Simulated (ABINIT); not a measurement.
## BP: shift of the fundamental gap against temperature, fitted and tested on a withheld row

System: BP, 1 B and 1 P in the cell, space group F-43m. Cell as run: a = 3.209, b = 3.209, c = 3.209 Å, angles 60.0, 60.0, 60.0°, 2 atoms. From the study “BP: electron–phonon self-energy of the band edges in ABINIT”.

Method: DFT LDA, scalar-relativistic, plane waves, PseudoDojo norm-conserving pseudopotentials (ABINIT 10.8.3). Settings shared by all rows: cutoff 38 Ha, 24×24×24 k-mesh, fixed occupations, 4×4×4 q-mesh, fine mesh 24×24×24, 14 bands, sternheimer 1, zcut 0.01 eV, froehlich correction on.

Non-adiabatic Allen-Heine-Cardona theory, fixed cell.

The table, with one value held back:

```tsv
temperature (K)	shift of the fundamental gap (meV)
0	-106
100	-106
200	-112
300	?
400	-140
500	-159
600	-179
700	-203
800	-225
```

Fit the rows given and predict the shift of the fundamental gap at temperature = 300 K.

**Law.** In a one-oscillator model the gap shift follows the Bose–Einstein number n = 1/(exp(Θ/T) − 1). A scan over Θ on the fitted rows gives the least misfit at Θ = 750 K, and the rest is a straight line in n. In symbols, ΔE = c0 + c1 n, with shift of the fundamental gap in meV.

**Fit.** Least squares on 8 rows: the means are 0.257396 for n and -153.75 for the value; the sums about the means are Sxx = 0.432815 and Sxy = -79.6433. So c1 = Sxy/Sxx = -184.01 and c0 = -153.75 − c1 × 0.257396 = -106.39.

```tsv
temperature (K)	n	computed	fit	computed − fit
0	0	-106	-106.4	0.4
100	5.534e-4	-106	-106.5	0.5
200	0.024084	-112	-110.8	-1.2
400	0.18113	-140	-139.7	-0.3
500	0.28722	-159	-159.2	0.2
600	0.40155	-179	-180.3	1.3
700	0.52096	-203	-202.3	-0.7
800	0.64367	-225	-224.8	-0.2
```

An adiabatic single oscillator would have c0 = c1/2 = -92 meV; the fit has c0 = -106 meV, close to that.

**Prediction.** At temperature = 300 K, n = 0.089425, so the law predicts -122.8 meV. The computed value is -123 meV, within one unit of its last digit of the prediction. The row lies between fitted rows, so this is an interpolation. The miss is of the size of the rounding of the printed values.

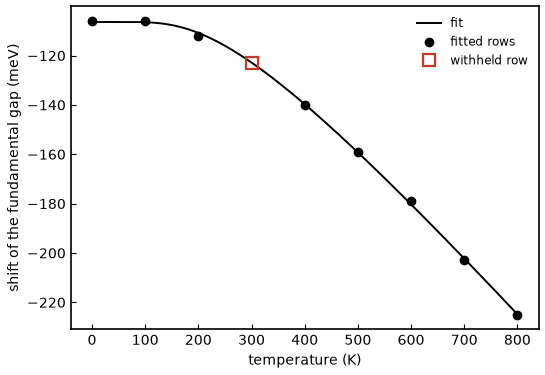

The rows, the fitted law and the withheld row.

Wall times in the study that this comes from, which may hold more runs than are used here (ABINIT, LDA, BP, 2 atoms, cutoff 38 Ha, q-mesh 4×4×4), all on 4 MPI ranks of Arm Neoverse V1, shared host:

| run | k-mesh | dense mesh | wall time |
| --- | --- | --- | --- |
| phonons and first-order potentials by linear response | 8×8×8 | – | 14 min |
| electron-phonon self-energy | 24×24×24 | 24×24×24 | 2.5 min |

Each time is that of one step. Some steps read the files of earlier runs, which need not all be listed here.

[Launcher and loader lines and one remark on files are left out of these logs.]

[Logs are printed without paths, hosts, clocks, repeated set-up lines and the standing remarks that a program may print on its own settings, such as how far it seeks lower states.]

[Hosts, paths, dates, database ids (printed as entryN), source tags and the programs' standing remarks are cut or masked in the printed files.]
